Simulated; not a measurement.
# The (211) face of fcc Al (24-atom slab): surface electronic structure, part 3 of 3

Wanted: the bands by layer, the work function or ionisation potential, and valence spectra of the (211) face of fcc Al (24-atom slab).

DFT, PBEsol, plane-wave PAW, default files, scalar-relativistic.

So far, work function, upper face (eV): step 2 (relaxing the atoms) 4.23.

**3. Bands by layer (continued)**

Shapes are the site's partial DOS without matrix elements, which overweights lines from ligand s bands. Intensity against emission energy less the core level's binding energy, zero at the Fermi level; read off at these points; values in % of the unpolarised maximum:

```
emission energy less the core level's binding energy (eV)  Al K-beta  Al K-beta, E along x  Al K-beta, E along y  Al K-beta, E along z  Al L2,3
                                                    -12.0       3.90                  3.96                  3.94                  3.79     4.33
                                                    -11.0       8.84                  8.94                  8.92                  8.64     16.9
                                                    -10.0       20.8                  21.1                  21.0                  20.1     35.8
                                                     -9.0       34.1                  34.7                  34.5                  33.1     44.9
                                                     -8.0       45.8                  46.8                  46.5                  44.3     52.3
                                                     -7.0       55.8                  57.2                  56.8                  53.4     60.0
                                                     -6.0       64.5                  66.6                  66.1                  60.8     67.4
                                                     -5.0       72.9                  76.7                  75.4                  66.5     74.9
                                                     -4.0       83.1                  87.5                  85.1                  76.6     79.7
                                                     -3.0       93.6                  95.7                  94.5                  90.6     76.6
                                                     -2.5       98.9                   102                  98.4                  96.5     80.3
                                                     -2.2      100.0                   100                  99.2                   100     79.8
                                                     -2.0       99.8                  98.4                  99.0                   102     81.2
                                                     -1.5       98.8                  93.3                  97.1                   106     84.1
                                                     -1.0       97.5                  92.8                  95.2                   104     87.7
                                                      0.0       56.6                  49.4                  51.6                  59.4     54.5
                                                      1.0       7.88                  7.38                  7.55                  8.14     1.55
```

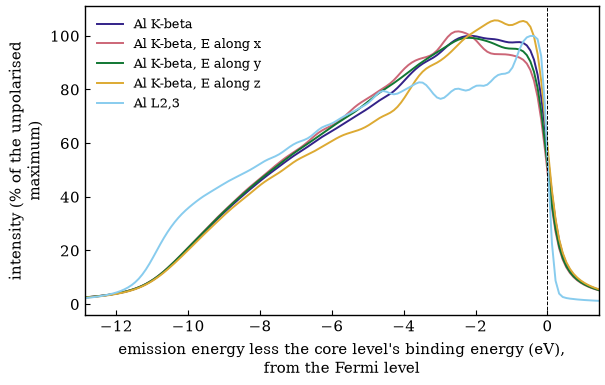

Intensity, plotted against emission energy less the core level's binding energy.

Window up to 1.9 eV. Shell moments, by row:

```
element  shell  occupied states an atom  centre of occupied part (eV)  rms width of occupied part (eV)  centre up to the window's top (eV)  rms width up to the window's top (eV)
     Al     3s                   0.9509                        -4.699                            3.008                              -3.527                                  3.543
     Al     3p                    2.003                        -4.121                            2.741                              -2.983                                  3.233
```

Shapes are the site's partial DOS without matrix elements, which overweights lines from ligand s bands. Emission peaks, by row:

```
                line  energy (eV)  height (%)
           Al K-beta        -2.15         100
Al K-beta, E along x         -2.5       101.7
Al K-beta, E along y         -2.2       99.25
Al K-beta, E along z        -1.45       105.8
Al K-beta, E along z         -0.7       105.5
             Al L2,3        -4.55       79.44
             Al L2,3        -3.55       82.72
             Al L2,3         -2.5       80.34
             Al L2,3        -0.45         100
```

Recipe: projected DOS times atomic cross section and asymmetry factor (linear light, 0° from the polarisation), occupied states only, Fermi edge at 300 K, a Lorentzian width of 0.1 eV growing by 0.08 eV per eV of binding energy, and a resolution of 0.1 eV. Each atom is damped by exp[−depth/(λ cos θ)], θ = 60° from the normal, λ from the universal curve. Curves are cut 10 eV under the photon energy, above any shell that the free atom's threshold puts out of reach, or at the lower edge of the window: 11.2 eV at 21.2 eV, 12.9 eV at 60 eV, 12.9 eV at 1486.7 eV and 12.9 eV at 8047.8 eV. Matrix elements of the solid and inelastic losses aren't modelled, nor non-dipole terms, which matter above 3 keV.

How the area divides among the shells (%):

```
shell  21.2 eV  60 eV  1486.7 eV  8047.8 eV
Al 3s     81.3   45.7       86.8       97.9
Al 3p     18.7   54.3       13.2        2.1
```

Cross sections used, in Mb an electron:

```
shell  21.2 eV  60 eV  1486.7 eV  8047.8 eV
Al 3s     0.15   0.11     3.5e-4     4.3e-6
Al 3p    0.070  0.084     4.0e-5     1.0e-7
```

Regions along c: top from 24.0 to 30.8 Å, middle from 14.7 to 20.3 Å.

States with weight above 0.08 nearest the zero at (½,0) of the zone, within the window kept, -7.9 to 2.2 eV (levels that the program groups as degenerate share a row):

```
E (eV)  weight, total  weight, top  weight, middle
 -1.50           2.00         0.39            0.51
 -1.22           2.00         0.33            0.56
 -0.83           2.00         0.32            0.78
 -0.69           2.00         0.36            0.52
 -0.07           2.00         0.44            0.57
  0.27           2.00         0.31            0.54
  0.39           2.00         0.38            0.48
  0.97           2.00         0.47            0.42
  1.28           2.00         0.39            0.47
  1.70           2.00         0.53            0.36
```

States with weight above 0.08 nearest the zero at (0,½) of the zone, within the window kept, -7.9 to 2.2 eV (levels that the program groups as degenerate share a row):

```
E (eV)  weight, total  weight, top  weight, middle
 -1.74           1.00         0.21            0.27
 -1.40           1.00         0.26            0.21
 -1.12           1.00         0.23            0.23
 -0.84           1.00         0.21            0.25
 -0.48           1.00         0.17            0.26
 -0.35           1.00         0.25            0.18
  0.56           1.00         0.15            0.33
  0.68           1.00         0.18            0.26
  0.71           1.00         0.22            0.24
  1.08           1.00         0.18            0.32
```

States with weight above 0.08 nearest the zero at (½,½) of the zone, within the window kept, -7.9 to 2.2 eV (levels that the program groups as degenerate share a row):

```
E (eV)  weight, total  weight, top  weight, middle
 -0.79           2.00         0.34            0.53
 -0.42           2.00         0.25            0.73
 -0.15           2.00         0.25            0.39
  0.26           2.00         0.34            0.39
  0.30           2.00         0.31            0.64
  0.41           2.00         0.21            0.93
  0.61           2.00         0.28            0.84
  0.76           2.00         0.43            0.27
  0.81           2.00         0.41            0.46
  1.04           2.00         0.44            0.47
```

The largest force component on a free atom is 0.036 eV/Å, a little over the usual target of 0.03 eV/Å. At the Fermi level the DOS is 10.15 states/eV a cell, and on the broadened curves Al 3p holds 65 % of the total there.

**4. What came out**

- work function: 4.23 eV

In words: The Fermi level of the (211) face of fcc Al (24-atom slab) lies 4.23 eV below the vacuum. Only the strongest levels a point were stored, too few to count surface states. At 21.2 eV the valence spectrum has its highest listed peaks within 10.8 eV at 0.5 eV (Al 3s), 1.4 eV (Al 3s), 2.5 eV (Al 3s), 3.5 eV (Al 3s) and 4.6 eV (Al 3s). At 1486.7 eV the valence spectrum has its highest listed peaks within 12.5 eV at 0.5 eV (Al 3s), 1.4 eV (Al 3s), 1.9 eV (Al 3s), 2.5 eV (Al 3s) and 3.5 eV (Al 3s). The shell named is the one with most of the intensity, cross sections included, not always the one with most states there. In the main run, from 1486.7 eV towards hard X-rays the Al 3s share grows by 11 points, as its cross section falls more slowly with photon energy than those of the shells it gains on.

Wall times of the underlying runs (PBEsol, Al, 24 atoms, cutoff 420 eV), all on 4 threads of Arm Neoverse V2, shared host:

| run | k-mesh | wall time |
| --- | --- | --- |
| relaxation of atoms | 14×14×1 | 2.3 min |
| SCF, states at listed k-points, fields at the nuclei and DOS | 16×16×1 | 1.9 min |

[Logs are printed without paths, hosts, clocks, repeated set-up lines and the standing remarks that a program may print on its own settings, such as how far it seeks lower states.]

[Hosts, paths, dates, database ids (printed as entryN), source tags and the programs' standing remarks are cut or masked in the printed files.]

[Maps of the electrostatic potential energy from the program leave out the sawtooth potential of an applied field or a dipole correction, so their vacuum need not be flat; work functions include it.]
